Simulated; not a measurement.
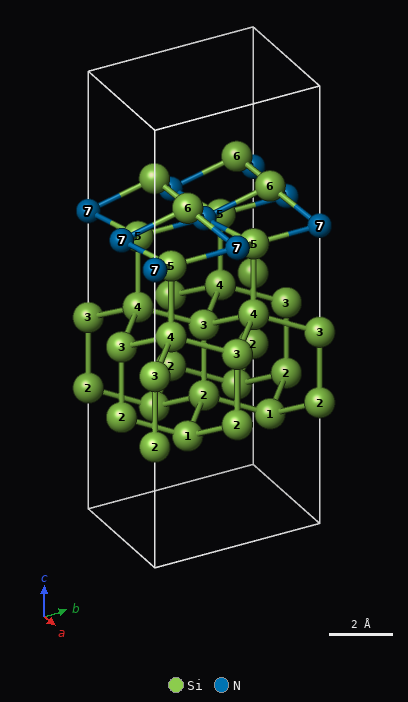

*The structure (ball-and-stick view of the 2 × 2 repeat of the cell, with the vacuum cut short, seen slightly off an axis; atoms are numbered from 1 in the order of the input).*

## Si$_{6}$N: single-point calculation

Si$_{6}$N (slab, 7 atoms in the cell), computed with DFT, PBEsol, plane waves, PAW, spin-polarised.

The structure derives from an entry of the Crystallography Open Database. Figures and captions count atoms from 1; the log counts them from 0 in places.

### The input
```yaml
crystal:
  lattice:
    - [3.8417168278, 0.0, 0.0]
    - [-1.9208584139, 3.327024367, 0.0]
    - [0.0, 0.0, 26.0576844733]
  atoms:
    - { symbol: Si, position: [0.3333333333, 0.6666666667, 0.3261993601] }
    - { symbol: Si, position: [0.0, 0.0, 0.3562936366] }
    - { symbol: Si, position: [0.0, 0.0, 0.4465764664] }
    - { symbol: Si, position: [0.6666666667, 0.3333333333, 0.475610333] }
    - { symbol: Si, position: [0.6666666667, 0.3333333333, 0.5661328803] }
    - { symbol: Si, position: [0.3333333333, 0.6666666667, 0.6181230363] }
    - { symbol: "N", position: [0.0, 0.0, 0.5830148433], spin: 3.0 }
basis:
  ecutwfc: "350 eV"
kpoints:
  mp_grid: { grid: [9, 9, 1] }
hamiltonian:
  xc: pbesol
scf:
  occupations: { method: gaussian, width: 0.05 }
output:
  forces: true
  eigenvalues: true
magnetization:
  spin_polarized: true
efield:
  axis: 3
  dipole_correction: true
  ramp_width: 0.04
```

Run on 1 thread of Intel Xeon @ 2.70GHz, 189 GiB of memory available, shared host.

Launched with:
```bash
dft run input.yaml --threads 1 --pin off --max-ram 2560MiB --backend cpu --events-out ev --progress --plain --runs-dir out
```

### Output
```
Warning: basis.ecutwfc = 350 eV is below the records' recommended 420 eV, and the density's cutoff is lower with it unless basis.ecutrho_ratio is high enough to keep the records' density cutoff: compare with a run at a higher cutoff
Engine: dft, x86_64-unknown-linux-gnu
Pseudopotentials: kind: paw
Pseudopotential: Si, paw, valence charge 4, recommended cutoff 420 eV (normal), Si.paw
Pseudopotential: N, paw, valence charge 5, recommended cutoff 420 eV (normal), N.paw
Functional definition: PBEsol
  exchange = pbesol_x
  correlation = pbesol_c
Crystal: 7 atoms, lattice volume = 333.056 Å³
Basis set: ecut = 350 eV, 4921 PW (Γ), exchange–correlation on 48×48×320 points (8 copies of the dense FFT grid, shifted against one another)
Bands: 23, of which v1, the nominal top of the filled ones, is band 15 counted from 1 (14 counted from 0)
Symmetry: 6 space group operations
k-points: 12 of 81 (time reversal used)
Non-local potential: Si, projectors of the file, l = 0: 2, l = 1: 2, l = 2: 2
Non-local potential: N, projectors of the file, l = 0: 2, l = 1: 2, l = 2: 1
PAW form: soft (Blöchl's): semilocal exchange-correlation on the pseudo side does not see the compensation charge
PAW frozen core: Si, regenerated for the run's functional, and the local potential with it (the file was generated under x = pbe(κ = 0.804, μ = 0.2195149727645171), c = pbe(β = 0.06672455060314922))
PAW frozen core: N, regenerated for the run's functional, and the local potential with it (the file was generated under x = pbe(κ = 0.804, μ = 0.2195149727645171), c = pbe(β = 0.06672455060314922))
PAW one-centre angular grid: Si, 110 points (default); XC on 64 Gauss nodes
PAW one-centre angular grid: N, 110 points (default); XC on 64 Gauss nodes
Initial density: superposition of atomic densities (neutral atoms: chi_scale 0, normalization atom)
Starting moments: Σ|m| = 3 μB on 1 of 7 sites
Initial wavefunctions: pseudopotential atomic-orbital guess
Functional: x = pbesol(κ = 0.804, μ = 0.12345679012345678), c = pbesol(β = 0.046)
SCF iter   1: F=—  HF=-4101.522990 eV  |F-HF|=—  |Δ(HF+E_count)|=         —  Δρ=3.72e-2 (↑1.98e-2 ↓3.72e-2)  dr2=5.79e0  dr2_m=1.95e0  M=0.823 μB ∫|m|=1.418 μB  β_m=0.30  ethr=3.10e-3  p=-0.000 e·Å  D=-6.10e-7 V/Å  ΔV_dip=0.00 eV  dr2_dipole=2.04e-1  V_vac-E_F(+/−)=6.31/6.31 eV  ⟨swp⟩=10.4  Hψ=4054  notcnv=0
efield: sawtooth ramp at fractional position 0.9522 (placed from the atoms, in the widest stretch of the axis that holds none; the zero of the levels goes with the place), width 0.0400; the density the first Hamiltonian is built on has a dipole p = -0.000 e·Å; the dipole correction subtracts the counter field D = -6.10e-7 V/Å, which shifts the + side's vacuum level by +0.00 eV against the − side's; the planar-averaged density in the ramp window peaks in size at 7.9e-7 e/Å³
preconditioner: auto → LDOS  [metal: Δε(μ)=0.028 eV  Ē_g=8.002 eV  σ=0.050 eV  W_gap=0.29  n_scr=14 (ndim 8)  ℏωp=10.8 eV  f_vac=0.536  D(μ)=4.79/eV (n_scr^D=12)]
spin=Collinear: LDOS preconditioning applied to the charge; magnetization (m = ρ↑ − ρ↓) channel mixes plain (no charge-response kernel on spin).
SCF iter   2: F=—  HF=-4101.914099 eV  |F-HF|=—  |Δ(HF+E_count)|=   3.91e-1  Δρ=2.96e-2 (↑1.47e-2 ↓2.96e-2)  dr2=3.69e0  dr2_m=1.22e0  M=0.770 μB ∫|m|=1.326 μB  β_m=0.30  ethr=3.10e-3  p=0.011 e·Å  D=6.05e-3 V/Å  ΔV_dip=-0.16 eV  dr2_dipole=2.27e-2  V_vac-E_F(+/−)=5.96/6.11 eV  ⟨swp⟩=2.1  Hψ=918  notcnv=0  defer=13  κ⁻¹=1.0e0(r=1)
SCF iter   3: F=—  HF=-4102.002022 eV  |F-HF|=—  |Δ(HF+E_count)|=   8.79e-2  Δρ=2.14e-2 (↑1.21e-2 ↓2.14e-2)  dr2=1.91e0  dr2_m=7.54e-1  M=0.793 μB ∫|m|=1.260 μB  β_m=0.30  ethr=3.10e-3  p=0.020 e·Å  D=1.09e-2 V/Å  ΔV_dip=-0.28 eV  dr2_dipole=1.05e-1  V_vac-E_F(+/−)=5.58/5.87 eV  ⟨swp⟩=1.7  Hψ=673  notcnv=0  defer=13  κ⁻¹=1.3e-1(r=2)
SCF iter   4: F=—  HF=-4102.023609 eV  |F-HF|=—  |Δ(HF+E_count)|=   2.16e-2  Δρ=1.35e-2 (↑1.35e-2 ↓1.24e-2)  dr2=3.14e-1  dr2_m=4.99e-1  M=0.800 μB ∫|m|=1.217 μB  β_m=0.30  ethr=3.10e-3  p=0.028 e·Å  D=1.53e-2 V/Å  ΔV_dip=-0.40 eV  dr2_dipole=5.30e-2  V_vac-E_F(+/−)=5.01/5.41 eV  ⟨swp⟩=2.3  Hψ=977  notcnv=0  defer=49  κ⁻¹=1.5e-3(r=3)
SCF iter   5: F=—  HF=-4102.181794 eV  |F-HF|=—  |Δ(HF+E_count)|=   1.58e-1  Δρ=1.14e-2 (↑9.16e-3 ↓1.14e-2)  dr2=1.33e-1  dr2_m=3.15e-1  M=0.864 μB ∫|m|=1.219 μB  β_m=0.30  ethr=1.08e-3  p=0.018 e·Å  D=9.74e-3 V/Å  ΔV_dip=-0.25 eV  dr2_dipole=1.87e-2  V_vac-E_F(+/−)=4.92/5.17 eV  ⟨swp⟩=2.1  Hψ=728  notcnv=0  defer=61  κ⁻¹=3.2e-4(r=4)
SCF iter   6: F=—  HF=-4102.280558 eV  |F-HF|=—  |Δ(HF+E_count)|=   9.88e-2  Δρ=9.18e-3 (↑9.18e-3 ↓7.74e-3)  dr2=6.29e-2  dr2_m=2.13e-1  M=0.906 μB ∫|m|=1.206 μB  β_m=0.30  ethr=4.59e-4  p=0.012 e·Å  D=6.33e-3 V/Å  ΔV_dip=-0.17 eV  dr2_dipole=5.98e-3  V_vac-E_F(+/−)=4.69/4.86 eV  ⟨swp⟩=2.3  Hψ=758  notcnv=0  defer=62  κ⁻¹=2.7e-4(r=5)
SCF iter   7: F=—  HF=-4102.343042 eV  |F-HF|=—  |Δ(HF+E_count)|=   6.25e-2  Δρ=6.98e-3 (↑6.98e-3 ↓6.75e-3)  dr2=1.50e-2  dr2_m=1.43e-1  M=0.927 μB ∫|m|=1.173 μB  β_m=0.30  ethr=2.17e-4  p=-0.000 e·Å  D=-2.60e-4 V/Å  ΔV_dip=0.01 eV  dr2_dipole=4.06e-3  V_vac-E_F(+/−)=4.69/4.69 eV  ⟨swp⟩=2.5  Hψ=897  notcnv=0  defer=60  κ⁻¹=1.3e-4(r=6)
SCF iter   8: F=—  HF=-4102.393173 eV  |F-HF|=—  |Δ(HF+E_count)|=   5.01e-2  Δρ=5.82e-3 (↑5.59e-3 ↓5.82e-3)  dr2=2.19e-2  dr2_m=9.89e-2  M=0.939 μB ∫|m|=1.141 μB  β_m=0.30  ethr=5.17e-5  p=-0.005 e·Å  D=-2.46e-3 V/Å  ΔV_dip=0.06 eV  dr2_dipole=1.06e-2  V_vac-E_F(+/−)=4.71/4.65 eV  ⟨swp⟩=2.3  Hψ=850  notcnv=0  defer=60  κ⁻¹=5.5e-5(r=7)
SCF iter   9: F=—  HF=-4102.428241 eV  |F-HF|=—  |Δ(HF+E_count)|=   3.51e-2  Δρ=4.80e-3 (↑4.64e-3 ↓4.80e-3)  dr2=2.61e-2  dr2_m=6.76e-2  M=0.951 μB ∫|m|=1.114 μB  β_m=1.20  ethr=5.17e-5  p=-0.006 e·Å  D=-3.34e-3 V/Å  ΔV_dip=0.09 eV  dr2_dipole=1.27e-2  V_vac-E_F(+/−)=4.71/4.63 eV  ⟨swp⟩=2.5  Hψ=793  notcnv=0  defer=59
Mixer restart at iter 9: flushing history
spin-set hold released at iteration 9 (site moments contracting): the magnetisation degrees of freedom join the quasi-Newton model from the next iteration; the mixer history was flushed
SCF iter  10: F=—  HF=-4102.484502 eV  |F-HF|=—  |Δ(HF+E_count)|=   5.63e-2  Δρ=1.41e-3 (↑1.25e-3 ↓1.41e-3)  dr2=2.39e-2  dr2_m=4.86e-3  M=0.995 μB ∫|m|=1.065 μB  β_m=0.36  ethr=5.17e-5  p=-0.007 e·Å  D=-4.03e-3 V/Å  ΔV_dip=0.11 eV  dr2_dipole=1.12e-2  V_vac-E_F(+/−)=4.66/4.56 eV  ⟨swp⟩=2.5  Hψ=1014  notcnv=0  defer=59
density mixer auto → msr1: a metal under ldos (density of states about μ 0.72 of a free-electron gas's, 14 screened modes)
SCF iter  11: F=—  HF=-4102.496294 eV  |F-HF|=—  |Δ(HF+E_count)|=   1.18e-2  Δρ=4.65e-4 (↑4.59e-4 ↓4.65e-4)  dr2=5.70e-3  dr2_m=4.01e-4  M=0.996 μB ∫|m|=1.038 μB  β_m=0.68  ethr=5.17e-5  p=-0.010 e·Å  D=-5.62e-3 V/Å  ΔV_dip=0.15 eV  dr2_dipole=1.90e-3  V_vac-E_F(+/−)=4.69/4.54 eV  ⟨swp⟩=2.4  Hψ=992  notcnv=0  defer=57
SCF iter  12: F=—  HF=-4102.506454 eV  |F-HF|=—  |Δ(HF+E_count)|=   1.02e-2  Δρ=1.90e-4 (↑1.89e-4 ↓1.90e-4)  dr2=8.95e-4  dr2_m=8.72e-5  M=0.991 μB ∫|m|=1.022 μB  β_m=0.81  ethr=1.97e-5  p=-0.010 e·Å  D=-5.48e-3 V/Å  ΔV_dip=0.14 eV  dr2_dipole=4.01e-4  V_vac-E_F(+/−)=4.69/4.55 eV  ⟨swp⟩=2.1  Hψ=970  notcnv=0  defer=54
SCF iter  13: F=—  HF=-4102.506972 eV  |F-HF|=—  |Δ(HF+E_count)|=   5.18e-4  Δρ=6.20e-5 (↑6.20e-5 ↓5.35e-5)  dr2=3.47e-5  dr2_m=9.06e-6  M=0.989 μB ∫|m|=1.019 μB  β_m=0.89  ethr=3.09e-6  p=-0.010 e·Å  D=-5.64e-3 V/Å  ΔV_dip=0.15 eV  dr2_dipole=4.98e-6  V_vac-E_F(+/−)=4.70/4.55 eV  ⟨swp⟩=2.1  Hψ=749  notcnv=0  defer=54
SCF iter  14: F=—  HF=-4102.507011 eV  |F-HF|=—  |Δ(HF+E_count)|=   3.92e-5  Δρ=2.58e-5 (↑2.11e-5 ↓2.58e-5)  dr2=1.24e-5  dr2_m=1.32e-6  M=0.988 μB ∫|m|=1.018 μB  β_m=0.89  ethr=1.20e-7  p=-0.010 e·Å  D=-5.54e-3 V/Å  ΔV_dip=0.14 eV  dr2_dipole=4.50e-9  V_vac-E_F(+/−)=4.70/4.55 eV  ⟨swp⟩=2.2  Hψ=891  notcnv=0  defer=54
SCF iter  15: F=—  HF=-4102.507015 eV  |F-HF|=—  |Δ(HF+E_count)|=   3.25e-6  Δρ=7.86e-6 (↑7.68e-6 ↓7.86e-6)  dr2=1.70e-6  dr2_m=1.37e-7  M=0.988 μB ∫|m|=1.018 μB  β_m=0.89  ethr=4.29e-8  p=-0.010 e·Å  D=-5.49e-3 V/Å  ΔV_dip=0.14 eV  dr2_dipole=7.59e-7  V_vac-E_F(+/−)=4.70/4.56 eV  ⟨swp⟩=2.4  Hψ=764  notcnv=0  defer=54
SCF iter  16: F=—  HF=-4102.507015 eV  |F-HF|=—  |Δ(HF+E_count)|=   3.72e-7  Δρ=5.46e-6 (↑2.41e-6 ↓5.46e-6)  dr2=1.16e-6  dr2_m=2.81e-8  M=0.988 μB ∫|m|=1.018 μB  β_m=0.80  ethr=5.85e-9  p=-0.010 e·Å  D=-5.48e-3 V/Å  ΔV_dip=0.14 eV  dr2_dipole=5.14e-7  V_vac-E_F(+/−)=4.70/4.56 eV  ⟨swp⟩=2.6  Hψ=847  notcnv=0  defer=54
SCF iter  17: F=—  HF=-4102.507015 eV  |F-HF|=—  |Δ(HF+E_count)|=   9.96e-8  Δρ=1.88e-6 (↑1.78e-6 ↓1.88e-6)  dr2=2.30e-7  dr2_m=4.75e-9  M=0.988 μB ∫|m|=1.018 μB  β_m=0.73  ethr=4.00e-9  p=-0.010 e·Å  D=-5.46e-3 V/Å  ΔV_dip=0.14 eV  dr2_dipole=1.12e-7  V_vac-E_F(+/−)=4.70/4.56 eV  ⟨swp⟩=2.2  Hψ=699  notcnv=0  defer=54
SCF iter  18: F=—  HF=-4102.507015 eV  |F-HF|=—  |Δ(HF+E_count)|=   5.49e-9  Δρ=5.46e-7 (↑5.46e-7 ↓5.20e-7)  dr2=8.27e-9  dr2_m=5.33e-10  M=0.988 μB ∫|m|=1.018 μB  β_m=0.68  ethr=3.45e-10  p=-0.010 e·Å  D=-5.44e-3 V/Å  ΔV_dip=0.14 eV  dr2_dipole=3.14e-9  V_vac-E_F(+/−)=4.70/4.56 eV  ⟨swp⟩=15.5  Hψ=3038  notcnv=0
SCF iter  19: F=-4102.507015 eV  HF=-4102.507015 eV  |F-HF|=2.26e-10  |Δ(HF+E_count)|=  6.47e-10  Δρ=2.16e-7 (↑1.99e-7 ↓2.16e-7)  dr2=1.90e-10  dr2_m=1.13e-10  M=0.988 μB ∫|m|=1.018 μB  ethr=2.85e-11  p=-0.010 e·Å  D=-5.44e-3 V/Å  ΔV_dip=0.14 eV  dr2_dipole=5.26e-11  V_vac-E_F(+/−)=4.70/4.56 eV  ⟨swp⟩=3.2  Hψ=1326  notcnv=0
SCF 1 converged in 19 iterations: F = -4102.507015 eV  dr2 = 1.90e-10
  greatest PAW one-centre occupation: 0.838 electrons in one spin orbital (limit 2), on the N atom at site 6 (counted from 0), in its partial waves of l = 0
```

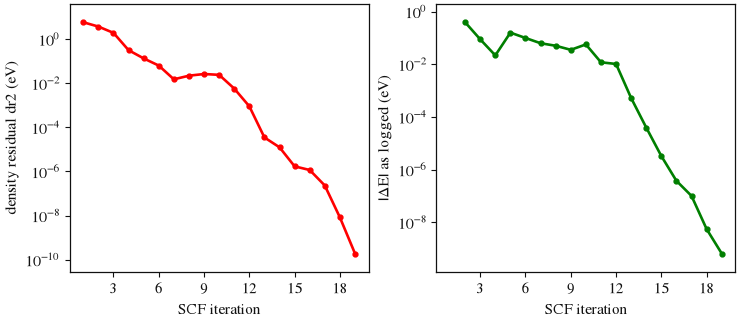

*Convergence of the self-consistent field: density residual dr2 and size of the energy change against the SCF iteration.*

The residual falls almost steadily, with no more than small rises.

```
SCF converged after 19 iterations
Magnetization: 0.9880 μB (14.9940 up, 14.0060 down)
Absolute magnetization: 1.0203 μB (∫|ρ↑−ρ↓|, with the PAW one-centre terms)
Spin contamination: 0.0089 ħ² per cell (⟨S²⟩ above its minimum at these occupations)
Per-site moments (μB) at R_I (Å): [(0.2169345847163884, 0.9704316147696361), (0.02899361279059468, 0.9704316147696361), (0.046781087830404244, 0.9666919710123272), (0.02057199440650045, 0.9666919710123272), (0.0070818666020243445, 0.932752927439684), (0.02415601596603064, 0.9897013240581404), (0.031846168895883466, 0.932752927439684)]
Free energy (F): -4102.507015 eV
Harris-Foulkes:  -4102.507015 eV  (|F-HF|=2.26e-10)
Internal energy: -4102.506075 eV  (E = F + TS)
E sigma→0 (E₀):  -4102.506545 eV
Entropy (-TS):   -0.000940 eV (-0.134 meV/atom)
Fermi energy:    -0.361188 eV
Dipole field:    D = -0.005451 V/Å  (p = -0.010033 e·Å, saw-weighted, corrected)
Work function:   Φ+ = 4.6998 eV   Φ− = 4.5578 eV
Levels:          The Fermi level and band energies are counted from a zero that moves with the ramp; work functions are not
--- Per-component energies (eV) ---
  E_band       = -170.330681
  E_kinetic    = 357.249430
  E_local      = -10754.070977  (includes V_loc(G=0)·N_el)
  E_nonlocal   = 201.679262
  E_hartree    = 5202.698656
  E_xc         = -383.049559
  E_vxc        = -350.684349  (∫ρ·V_xc dr)
  E_paw        = -3112.228500  (= ΣΔE_a)
  E_vpaw       = -29.954772  (= ΣTr[D̂ρ^β])
  E_aug_tail   = 0.000221  (compensation charges beyond the density's cutoff)
  E_efield     = 0.000027  (sawtooth field / dipole correction)
  E_vefield    = 0.053764  (∫n·V_field dr)
  E_ewald      = 4384.997901
  E_core_change = 0.217463  (= ΣΔE_core)
  E_smearing   = -0.000940  (= −TS)
  E_closure    = -0.000000  (closes the sum)
  Σ components = -4102.507015   (vs F -4102.507015, Δ=0.00e0)
--- Forces (eV/Å), atoms counted from 1 ---
  atom   1  Si     0.00000000     0.00000000     0.48458558
  atom   2  Si     0.00000000    -0.00000000    -0.65904766
  atom   3  Si    -0.00000000     0.00000000     0.17323348
  atom   4  Si     0.00000000    -0.00000000    -0.00201568
  atom   5  Si    -0.00000000     0.00000000    -0.00259189
  atom   6  Si     0.00000000    -0.00000000    -0.00097994
  atom   7  N      0.00000000    -0.00000000     0.00681772
  max |Σ_I F_I| component: 1.61e-6 eV/Å
--- Band table (eV; the first three rows and the last of 24) ---
  k-point 0 ↑: bands = ["-15.9536", "-12.0946", "-10.8982", "-7.3155", "-7.1199", "-5.0422", "-4.4373", "-4.4373", "-2.1526", "-1.5330", "-1.5330", "-0.9460", "-0.9460", "-0.8097", "-0.5172", "-0.5172", "-0.2918", "1.1940", "2.0339", "2.2105", "2.4493", "2.4493", "2.9070"]
  k-point 1 ↑: bands = ["-15.8559", "-11.9533", "-10.7591", "-7.5718", "-7.1925", "-5.1752", "-4.6705", "-4.1180", "-2.6430", "-2.1958", "-1.8098", "-1.6462", "-1.3641", "-1.0829", "-0.4887", "-0.1895", "-0.1511", "1.7180", "2.1628", "2.7286", "2.7723", "3.1250", "3.2858"]
  k-point 2 ↑: bands = ["-15.5832", "-11.5383", "-10.3575", "-8.4868", "-6.9786", "-5.3127", "-5.1294", "-4.3685", "-3.7883", "-3.4550", "-2.3409", "-1.9877", "-1.5168", "-1.3215", "-0.6772", "-0.0079", "0.7595", "1.2809", "1.8939", "2.8965", "3.3355", "3.5663", "4.2587"]
  k-point 11 ↓: bands = ["-14.6647", "-9.7600", "-9.1245", "-9.0243", "-7.9393", "-7.6037", "-7.1629", "-4.7348", "-4.5722", "-3.6485", "-3.4887", "-2.6257", "-2.5702", "-0.2842", "0.1886", "0.2930", "1.0742", "1.4894", "2.6101", "3.0443", "3.4420", "4.6742", "5.3663"]
```

### Summary

| quantity | value |
| --- | --- |
| outcome | converged |
| electrons treated | 29 |
| free energy | −4102.5070 eV |
| Fermi energy | −0.361 eV |
| gap on the k-point mesh | none (metallic) |
| net moment of the cell | 0.99 μB |
| integrated absolute moment | 1.02 μB |
| largest force (length of the vector) | 0.659 eV/Å |
| wall time | 27 s |
| peak memory | 0.48 GiB |

### Notes

Settings chosen away from the usual ones: basis.ecutwfc set to 350 eV (from 420). These settings are looser than, or depart from, a standard set-up, so the numbers are not reference values for this system. The program warns: the cutoff is below the recommended one.
